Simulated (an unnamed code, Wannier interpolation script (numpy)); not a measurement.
**HRh: Hall response at cheaper and tighter settings**

Aim: repeat the whole chain for HRh with tighter settings, and see what each step buys.

Program: the unnamed code. Level of theory: PBE, plane waves, spinors with spin–orbit coupling; Wannier interpolation. Results are calculated unless marked as measured.

### 1. Starting point

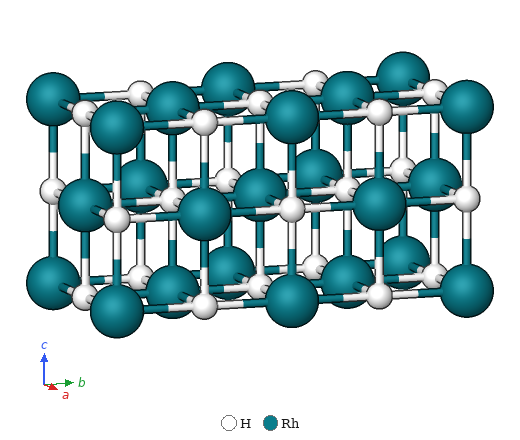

The cell as given, slightly off an axis (hydrogen white, rhodium blue). 1×2×1 cells are drawn. This picture shows the conventional cell, with its axes. Some periodic images of atoms are drawn too.

Coordinates:

```cif
data_structure
_symmetry_space_group_name_H-M 'P 1'
_symmetry_Int_Tables_number 1
_cell_length_a 2.8461
_cell_length_b 2.8461
_cell_length_c 2.8461
_cell_angle_alpha 60.000
_cell_angle_beta 60.000
_cell_angle_gamma 60.000
_cell_volume 16.30
loop_
_atom_site_label
_atom_site_type_symbol
_atom_site_fract_x
_atom_site_fract_y
_atom_site_fract_z
_atom_site_occupancy
H1 H 0.50000 0.50000 0.50000 1
Rh2 Rh 0.00000 0.00000 0.00000 1
```

The cell is taken from the Materials Project. The cell comes from a database of computed structures and need not be a phase that has been made.

### 2. Self-consistent run, the unnamed code

Anomalous and spin Hall currents need spin–orbit coupling here, so the states are spinors from the start. The run fixes the density and the energy scale for the windows of the Wannier step. With the coupling on, the direction of the moments lowers the symmetry and decides which components may be finite. A path through the zone is solved too, as a test for the model.

Starting order: parallel moments, majority spin along (0.00, 0.00, 1.00).

The input, input.yaml:

```yaml
crystal:
  lattice:
    - [0.0, 2.0124788818, 2.0124788818]
    - [2.0124788818, 0.0, 2.0124788818]
    - [2.0124788818, 2.0124788818, 0.0]
  atoms:
    - { symbol: H, position: [0.5, 0.5, 0.5] }
    - { symbol: Rh, position: [0.0, 0.0, 0.0], spin: 1.0, spin_axis: [0.0, 0.0, 1.0] }
kpoints:
  mp_grid: { grid: [7, 7, 7] }
  band_path:
    path:
      - [0.0, 0.0, 0.0]
      - [0.5, 0.0, 0.5]
      - [0.625, 0.25, 0.625]
      - [0.375, 0.375, 0.75]
      - [0.0, 0.0, 0.0]
      - [0.5, 0.5, 0.5]
    npoints: 15
scf:
  occupations: { method: fermi_dirac, width: 0.05 }
  n_extra_bands: 12
  max_iter: 120
hamiltonian:
  xc: pbe
  pseudopotentials: { kind: nc_fr }
magnetization:
  noncollinear: true
  spin_orbit: true
basis:
  ecutwfc: 840.0
output:
  write_bands: true
  eigenvalues: true
checkpoint:
  write: ck
```

On the command line:

```sh
dft run input.yaml --threads 2 --pin off --max-ram 5120MiB --backend cpu --events-out ev --progress --plain --runs-dir out
```

Numbers of over 12 decimals in the logs are rounded to 6 here.

The log of the run:

```text
Warning: basis.ecutwfc = 840 eV is below the records' recommended 1197.300995 eV, and the density's cutoff is lower with it unless basis.ecutrho_ratio is high enough to keep the records' density cutoff: compare with a run at a higher cutoff
scf.n_extra_bands = 12 over 18 filled bands (N_el = 18.0): the run solves 30 bands
Engine: dft, aarch64-unknown-linux-gnu
Pseudopotentials: kind: nc_fr
[...]
k-point 0: bands = [... 14 lower, 17.3886, 17.4593, 18.5312, 18.5356, 18.8692, 18.8732, 31.3751, 31.3830, ... 8 higher]
  k-point 1: bands = [... 14 lower, 17.5094, 17.6470, 18.3811, 18.4369, 18.7283, 18.7866, 29.2261, 29.2477, ... 8 higher]
  k-point 2: bands = [... 14 lower, 17.3730, 17.5125, 18.7879, 18.8831, 19.2250, 19.3153, 26.7732, 26.8682, ... 8 higher]
  k-point 39: bands = [... 14 lower, 19.2848, 19.5956, 20.0452, 20.5532, 23.3885, 23.5964, 25.0701, 25.2805, ... 8 higher]
[key lines of the parts left out:]
SCF converged after 16 iterations
Magnetization: |M| = 0.5454 μB,  M = (+0.0000, +0.0000, +0.5454) μB
Free energy (F): -3206.843841 eV
Fermi energy:    20.063757 eV
```

Run time: 16 s. Hardware: 2 threads of Arm Neoverse V2, shared host; peak memory 0.34 GiB; 32 s of CPU time.

Numbers from this step:

```yaml
fermi_energy: 20.06 eV
magnetization: 0.5454 μB
```

The run ends ferromagnetic, in the typed pattern.

The cutoff lies under the one recommended for these potentials, to save time; total energies need not be converged at it.

### 3. Wannier functions

Hall sums need up to millions of k-points, far too many to solve directly. Wannier functions carry the Hamiltonian from a coarse mesh to any point. States in the frozen window are kept exactly on the mesh, and the wide outer window gives the s and p orbitals states to project on.

Trial orbitals: H 1s, Rh 5s, Rh 5p and Rh 4d (20 spinor functions). The windows are counted from the Fermi energy of the run before: outer to 48.0 eV above it, frozen to 2.0 eV.

input.yaml, the sections that differ from step 2:

```yaml
kpoints:
  mp_grid: { grid: [7, 7, 7] }
checkpoint:
  read: ck
  post_process_only: true
output:
  wannier:
    kmesh: [5, 5, 5]
    projections:
      - { species: H, l: s, shell: 1 }
      - { species: Rh, l: s, shell: 5 }
      - { species: Rh, l: p, shell: 5 }
      - { species: Rh, l: d, shell: 4 }
    seedname: w
    disentanglement:
      window: [9.0, 68.06]
      frozen_window: [9.0, 22.06]
      conv_tol: 1.0e-07
      mix: 1.0
    minimise: true
    conv_tol: 1.0e-05
    max_iter: 1500
    write_tb: true
    ahc: { kmesh: [20, 20, 20], sigma_tolerance_s_per_cm: 10.0 }
# crystal, scf, hamiltonian, magnetization, basis: as in step 2
```

The log of the run:

```text
[...]
Rh: the file doesn't list 5p, so it is added from the neutral free atom
[...]
Crystal: 2 atoms, lattice volume = 16.301 Å³
Basis set: ecut = 840 eV, 893 PW (Γ)
Bands: 30, of which v1, the nominal top of the filled ones, is band 18 counted from 1 (17 counted from 0)
Symmetry: 8 space group operations + 8 with time reversal
[...]
k-points: 40 of 343 (time reversal used)
[...]
WARN: <dir> 258 periodic images of 242 elements of H(R) lie 4.88e-4 to 1.95e-3 Å beyond their element's nearest image, near the 9.77e-4 Å window within which an element is shared among its images; whether they share it moves the interpolated H(k) by 4.4e-3 eV (Frobenius norm, root mean square over the Brillouin zone); at the model's own mesh points H(k) does not change
[key lines of the parts left out:]
Magnetization: |M| = 0.5454 μB,  M = (-0.0000, +0.0000, +0.5454) μB
Free energy (F): -3206.843841 eV
Fermi energy:    20.063757 eV
```

It took 60 s on 2 threads; peak memory 0.55 GiB; 2 min of CPU time.

Numbers from this step:

* gauge-invariant spread: 12.96 Å²
* total spread: 16.30 Å²
* line searches of the spread: 47
* subspace iterations: 40
* mean miss of frozen states between mesh points: 0.01023 eV

The run warns that some states missed the solver's threshold; the test on the path below shows whether that reached the model.

### 4. Sums over the zone

The Berry curvature peaks sharply where spin–orbit coupling splits states near the Fermi energy, so the sum is repeated on finer meshes, and a temperature smooths the occupation step.

A script picks the subspace from the projections, lowers the spread by a short descent, and takes spin and orbital operators from the orthonormalised projections. Pairs of states closer than 0.02 eV are damped in the spin and orbital sums (the key broadening serves the optics alone). Meshes are rounded to multiples of the Wannier mesh, and the results are averaged over the point group, which imposes its zeros and equalities. The tops of the windows are set anew from the energies on the Wannier mesh. Vectors are given as (σ_yz, σ_zx, σ_xy). The axis is that of the majority spin, which the programs print as a positive magnetization (up less down electrons); the magnetic moment of electrons points against their spin, so papers that count along it give the other sign.

The input, berry.in:

```
seed = w
model = projections
fermi_energy = 20.06376
temperature = 300
threads = 2
electrons = 10
moments = -0.000 0.000 0.136  0.000 0.000 0.497
meshes = 30 30 30  60 60 60  90 90 90
reduce_mesh = true
outer_window = 9.0 66.99
frozen_window = 9.0 22.06
subspace_iterations = 15
spread_steps = 150
start = atomic
broadening = 0.1
plane = -0.5 -0.0 -0.5  1 0 0  0 0 1
plane_points = 61
node_window = 0.2
node_mesh = 14
tight_binding_limit = true
bands_file = bands.tsv
path = 0 0 0  0.5 0 0.5  0.625 0.25 0.625  0.375 0.375 0.75  0 0 0  0.5 0.5 0.5
check_window = 1.5
```

On the command line:

```sh
python berry.py berry.in
```

The log of the run:

```text
Wannier interpolation of Berry-phase quantities

 bands 54, functions 20, k-points 125 (5 5 5), neighbours 8
 states in the outer window: 38 to 45; frozen: 10 to 12
 subspace: Omega_I = 13.0924 A^2 after 15 iterations; least singular value of the projections 5.64e-02; spread descent 15 steps; share on the trial orbitals 0.9862
 total spread 20.9918 A^2
   n      centre (A)                     spread (A^2)
   1    2.0125    2.0125    2.0125     0.4204
   2    2.0125    2.0125    2.0125     0.4234
   3    0.0000    0.0000    0.0000     1.4475
   4    0.0000    0.0000    0.0000     1.4646
   5    0.0000    0.0000    0.0000     1.6217
   6    0.0000    0.0000    0.0000     1.6444
[...]
sums are averaged over 16 operations of the point group (8 with time reversal)
 Fermi level of the model for 10 electrons at 300 K: 20.0115 eV (-52 meV from the typed one)

 bands on the path within 1.5 eV of the Fermi level: miss against the run's own, r.m.s. 29.1 meV, largest 296 meV (580 levels)
 model ready after 7 s

 anomalous Hall conductivity at the Fermi level (S/cm)
   mesh            T = 0: yz          zx          xy    |  T: yz          zx          xy       seconds   points summed
   30   30   30          0.0         0.0      -239.1  |         0.0         0.0      -284.2      10.3     27000
   60   60   60          0.0         0.0      -309.1  |         0.0         0.0      -254.3       7.9     20375
   90   90   90          0.0         0.0      -288.2  |         0.0         0.0      -280.0      22.3     60000
 mesh 30 30 30: spin Hall z:xy x:yz y:zx    1201.5    1749.2    1451.9; orbital    2182.2    2577.9    2555.0; Nernst   0.000   0.000  -3.321
 mesh 60 60 60: spin Hall z:xy x:yz y:zx    1200.9    1738.8    1436.5; orbital    2213.5    2578.5    2554.4; Nernst   0.000   0.000  -3.196
 mesh 90 90 90: spin Hall z:xy x:yz y:zx    1177.2    1727.1    1445.0; orbital    2207.0    2588.0    2567.5; Nernst   0.000   0.000  -3.521
 without the off-diagonal position elements, mesh 60 60 60, at T:         0.0         0.0      -244.6
 largest part removed by the averaging on the shifted mesh 30 30 30 (noise of model and mesh): ahc 51, shc 68, ohc 131

 at the Fermi level, T = 300 K: states below 10.000, density of states 1.640 /eV a cell
 anomalous Nernst conductivity yz zx xy (A/(m K)):     0.000     0.000    -3.521
 plasma energies xx yy zz (eV):    6.765    6.765    6.778
 spin moment of the model (muB):    0.000    0.000    0.505
 orbital moment about the atoms (muB):   0.0000   0.0000   0.0244
 spin Hall conductivity ((hbar/e) S/cm); rows current, columns field
   x         0.0        0.0        0.0
             0.0        0.0     1727.1
             0.0    -1445.0        0.0
   y         0.0        0.0    -1727.1
             0.0        0.0        0.0
          1445.0        0.0        0.0
   z         0.0     1177.2        0.0
         -1177.2        0.0        0.0
             0.0        0.0        0.0
 orbital (atom-centred) Hall conductivity ((hbar/e) S/cm); rows current, columns field
   x         0.0        0.0        0.0
             0.0        0.0     2588.0
             0.0    -2567.5        0.0
   y         0.0        0.0    -2588.0
             0.0        0.0        0.0
          2567.5        0.0        0.0
   z         0.0     2207.0        0.0
         -2207.0        0.0        0.0
             0.0        0.0        0.0
[...]
curvature map on 61 x 61 points: largest |Omega| x y z (A^2)      257.2      342.8      258.3

 touching points of neighbouring bands within 0.2 eV: 17 found (2 s; the search isn't exhaustive)
    k (fractional)              lower band  E-EF (eV)  Chern number
  -0.4896   0.0104   0.5000        7       0.170 line or unresolved
   0.0104  -0.4896   0.5000        7       0.170 line or unresolved
  -0.4606   0.4593  -0.0012        7      -0.125 line or unresolved
   0.4593  -0.4606  -0.0012        7      -0.125 line or unresolved
  -0.3497  -0.3497   0.0000       11      -0.167       -1
  -0.0504   0.4496  -0.5000        7      -0.061       -1
   0.4496  -0.0504  -0.5000        7      -0.061       -1
   0.0133   0.4358   0.4491        6      -0.126 line or unresolved
   0.4358   0.0133   0.4491        6      -0.126 line or unresolved
   0.4554  -0.4653  -0.0099        7      -0.124 line or unresolved
  -0.4653   0.4554  -0.0099        7      -0.124 line or unresolved
   0.4534   0.4534   0.0000        6      -0.048 line or unresolved
  -0.4534  -0.4534   0.0000        6      -0.048 line or unresolved
  -0.4540  -0.4675   0.0785        7      -0.122 line or unresolved
   0.4567   0.4636  -0.0797        7      -0.124 line or unresolved
   0.3497   0.3497   0.0000       11      -0.167       +1
   0.3816   0.3816   0.0000       10      -0.050       -1

 done after 56 s
```

The job ended after 57 s (2 threads; peak memory 0.27 GiB; 1.8 min of CPU time).

Counting electrons on the dense mesh moves the Fermi energy by -52 meV from the typed one; the mesh and smearing of the self-consistent run and the miss of the model all enter. All sums of the script use the moved value.

The model follows the run's bands within 1.5 eV of the Fermi energy to 29 meV r.m.s. and 296 meV at worst, inside the 50 and 400 meV that were set as limits.

On the meshes from coarse to fine the Hall conductivity along the spin axis at 300 K reads -284, -254 and -280 S/cm. The last step changes it by about 9 %.

On the meshes from coarse to fine the spin Hall component z:xy at 300 K reads 1202, 1201 and 1177 (hbar/e) S/cm. The last step changes it by about 2 %, so at the Fermi energy the sum has settled for this model.

T = 300 K, mesh [90, 90, 90]. Anomalous Hall conductivity, xy against shift of the Fermi energy, zero at the neutral filling:

| shift of the Fermi energy (eV) | anomalous Hall conductivity, xy (S/cm) |
| --- | --- |
| -1.50 | 18.4 |
| -1.25 | -378 |
| -1.00 | -290 |
| -0.75 | -461 |
| -0.50 | -1209 |
| -0.25 | -1750 |
| 0.00 | -280 |
| 0.25 | 1300 |
| 0.50 | 815 |
| 0.75 | 291 |
| 1.00 | 142 |
| 1.25 | 86.8 |
| 1.50 | 59.8 |

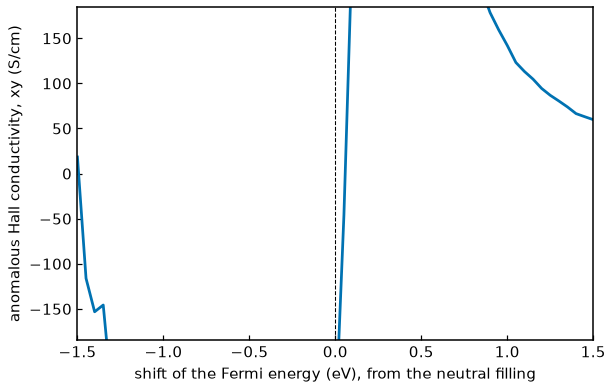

Anomalous Hall conductivity, xy, plotted against shift of the Fermi energy.

T = 300 K, mesh [90, 90, 90]. Table of spin Hall conductivity, z:xy by shift of the Fermi energy, zero at the neutral filling:

| shift of the Fermi energy (eV) | spin Hall conductivity, z:xy ((hbar/e) S/cm) |
| --- | --- |
| -1.4 | -364 |
| -1.2 | -352 |
| -1.0 | -157 |
| -0.8 | -7.4 |
| -0.6 | 312 |
| -0.4 | 1023 |
| -0.2 | 1444 |
| 0.0 | 1177 |
| 0.2 | 1415 |
| 0.4 | 1045 |
| 0.6 | 595 |
| 0.8 | 360 |
| 1.0 | 264 |
| 1.2 | 206 |
| 1.4 | 166 |

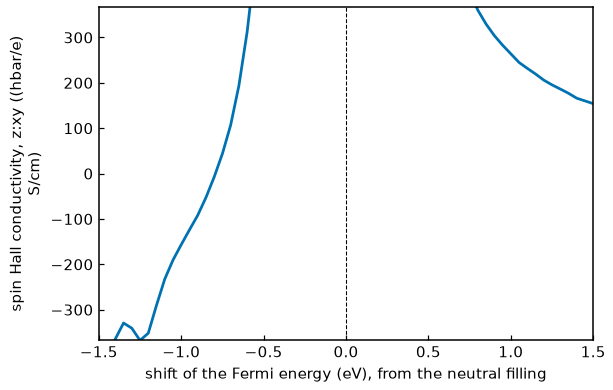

Spin Hall conductivity, z:xy, plotted against shift of the Fermi energy.

### 5. SCF on spinors, the unnamed code

The chain is run anew with the cutoff, the self-consistent mesh, the Wannier mesh and the top of the frozen window raised together, so their effects aren't told apart.

Starting order: parallel moments, majority spin along (0.00, 0.00, 1.00).

input.yaml, the sections that differ from step 3:

```yaml
kpoints:
  mp_grid: { grid: [11, 11, 11] }
  band_path:
    path:
      - [0.0, 0.0, 0.0]
      - [0.5, 0.0, 0.5]
      - [0.625, 0.25, 0.625]
      - [0.375, 0.375, 0.75]
      - [0.0, 0.0, 0.0]
      - [0.5, 0.5, 0.5]
    npoints: 15
basis:
  ecutwfc: 1200.0
output:
  write_bands: true
  eigenvalues: true
checkpoint:
  write: ck
# crystal, scf, hamiltonian, magnetization: as in step 3
```

On the command line:

```sh
dft run input.yaml --threads 2 --pin off --max-ram 5120MiB --backend cpu --events-out ev --progress --plain --runs-dir out
```

The log of the run:

```text
[...]
Crystal: 2 atoms, lattice volume = 16.301 Å³
Basis set: ecut = 1200 eV, 1471 PW (Γ)
Bands: 30, of which v1, the nominal top of the filled ones, is band 18 counted from 1 (17 counted from 0)
Symmetry: 8 space group operations + 8 with time reversal
[...]
k-points: 126 of 1331 (time reversal used)
Projection manifold: j_resolved (fully-relativistic pseudo-atomic orbitals)
[...]
k-point 0: bands = [... 14 lower, 17.2686, 17.3131, 18.6080, 18.6092, 18.7293, 18.7305, 31.3708, 31.3721, ... 8 higher]
  k-point 1: bands = [... 14 lower, 17.3180, 17.3855, 18.5282, 18.5506, 18.6529, 18.6757, 30.2815, 30.2821, ... 8 higher]
  k-point 2: bands = [... 14 lower, 17.4720, 17.5537, 18.4531, 18.5102, 18.6392, 18.6973, 28.4548, 28.4635, ... 8 higher]
  k-point 125: bands = [... 14 lower, 19.6490, 19.7301, 20.2676, 20.4500, 22.5199, 22.5860, 25.4726, 25.5504, ... 8 higher]
[key lines of the parts left out:]
SCF converged after 20 iterations
Magnetization: |M| = 0.1955 μB,  M = (-0.0000, -0.0000, +0.1955) μB
Free energy (F): -3207.187809 eV
Fermi energy:    19.949152 eV
```

It took 79 s on 2 threads; peak memory 0.6 GiB; 2.6 min of CPU time.

This step gave:

```
Fermi energy  : 19.95 eV
magnetization : 0.1955 μB
```

The largest moment ends at 0.18 μB, far under the largest typed one.

Against the run before, the free energy moves by -172 meV an atom.

### 6. The Wannier set

The Wannier step is made anew for this run.

Trial orbitals: H 1s, Rh 5s, Rh 5p and Rh 4d (20 spinor functions). The windows are counted from the Fermi energy of the run before: outer to 48.0 eV above it, frozen to 4.0 eV.

input.yaml, the sections that differ from step 5:

```yaml
kpoints:
  mp_grid: { grid: [11, 11, 11] }
checkpoint:
  read: ck
  post_process_only: true
output:
  wannier:
    kmesh: [7, 7, 7]
    projections:
      - { species: H, l: s, shell: 1 }
      - { species: Rh, l: s, shell: 5 }
      - { species: Rh, l: p, shell: 5 }
      - { species: Rh, l: d, shell: 4 }
    seedname: w
    disentanglement:
      window: [9.0, 67.95]
      frozen_window: [9.0, 23.95]
      conv_tol: 1.0e-07
      mix: 1.0
    minimise: true
    conv_tol: 1.0e-05
    max_iter: 1500
    write_tb: true
    ahc: { kmesh: [21, 21, 21], sigma_tolerance_s_per_cm: 25.0 }
# crystal, scf, hamiltonian, magnetization, basis: as in step 5
```

The log of the run:

```text
Rh: the file doesn't list 5p, so it is added from the neutral free atom
[...]
Crystal: 2 atoms, lattice volume = 16.301 Å³
Basis set: ecut = 1200 eV, 1471 PW (Γ)
Bands: 30, of which v1, the nominal top of the filled ones, is band 18 counted from 1 (17 counted from 0)
Symmetry: 8 space group operations + 8 with time reversal
[...]
k-points: 126 of 1331 (time reversal used)
[...]
k-point 0: bands = [... 14 lower, 17.2686, 17.3131, 18.6080, 18.6092, 18.7293, 18.7305, 31.3708, 31.3721, ... 8 higher]
  k-point 1: bands = [... 14 lower, 17.3180, 17.3855, 18.5282, 18.5506, 18.6529, 18.6757, 30.2815, 30.2821, ... 8 higher]
  k-point 2: bands = [... 14 lower, 17.4720, 17.5537, 18.4531, 18.5102, 18.6392, 18.6973, 28.4548, 28.4635, ... 8 higher]
  k-point 125: bands = [... 14 lower, 19.6490, 19.7301, 20.2676, 20.4500, 22.5199, 22.5860, 25.4726, 25.5504, ... 8 higher]
[...]
[key lines of the parts left out:]
Magnetization: |M| = 0.1955 μB,  M = (+0.0000, -0.0000, +0.1955) μB
Free energy (F): -3207.187809 eV
Fermi energy:    19.949152 eV
```

Wall time 2.2 min (2 threads); peak memory 1.7 GiB.

This step gave:

| Quantity | Value |
| --- | --- |
| gauge-invariant spread | 13.61 Å² |
| total spread | 17.14 Å² |
| line searches of the spread | 73 |
| subspace iterations | 69 |
| mean miss of frozen states between mesh points | 0.003156 eV |

The run warns that some states missed the solver's threshold; the test on the path below shows whether that reached the model.

[end of part 1 of 2]

[Logs and program files are shortened in this print: banners, set-up blocks, solver, clock and traceback lines can be left out without a mark of their own.]

[Logs are printed without paths, hosts, clocks, repeated set-up lines and the standing remarks that a program may print on its own settings, such as how far it seeks lower states.]

[Hosts, paths, dates, database ids (printed as entryN), source tags and the programs' standing remarks are cut or masked in the printed files.]

[Where a cell is said to come from a database of computed structures, the database is the Materials Project.]

[Lattice constants of own cells that a recipe calls measured were typed without a cited source.]
